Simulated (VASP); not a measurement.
# The band structure of TiP

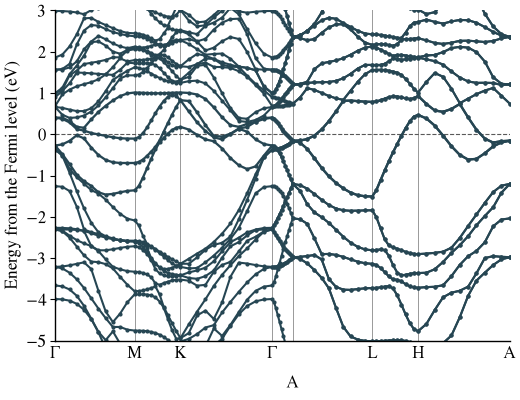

TiP, hexagonal, space group P6₃/mmc (No. 194), with a = 3.417 Å and c = 11.428 Å. The plot shows bands calculated in VASP with the PBEsol functional (10 × 10 × 3 k-points). Dots are the computed points. Zero is the Fermi level.

There is no gap: four bands pass through the Fermi level on the path. The lowest of them runs from −1.51 eV at L to 0.47 eV at H. Another, higher up, runs from −1.51 eV at L to 0.82 eV at K.

Run time: 55 s on 8 MPI ranks of Intel Xeon Platinum 8259CL at 2.50GHz (Skylake/Cascade Lake), shared host (VASP, SCF and bands, PBEsol, TiP, 8 atoms, k-mesh 10×10×3, cutoff 400 eV).
